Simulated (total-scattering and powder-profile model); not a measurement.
# When intensities mislead: texture in Cu₂S

Cu₂S (space group Imm2, No. 44), with a = 3.686 Å, b = 6.123 Å and c = 4.055 Å (computed by DFT). The lines were simulated for Cu Kα₁ and Kα₂ radiation, once for crystallites that point in all directions alike and once for a sample with a preferred orientation. Lines that stand closer than their width are drawn as one, and each pattern is scaled to its own strongest.

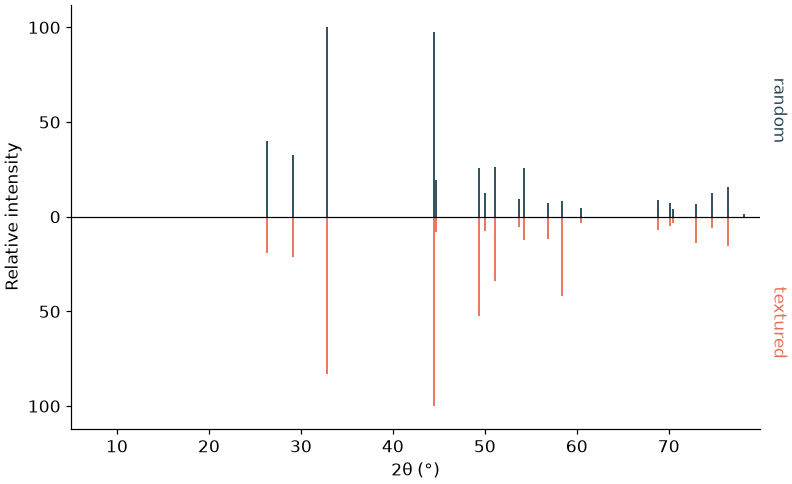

(220) at 58.4° changes most, from 8 % to 42 % of the strongest peak. The texture follows the March–Dollase function with parameter 0.5, under 1: crystallites lie mostly with (110) planes parallel to the sample's surface, as plates do, and reflections of planes near to them gain. Positions don't change, so such a pattern still fits the lattice but not the intensities that the structure alone would give. The run says nothing on whether this crystal structure is the stable one.
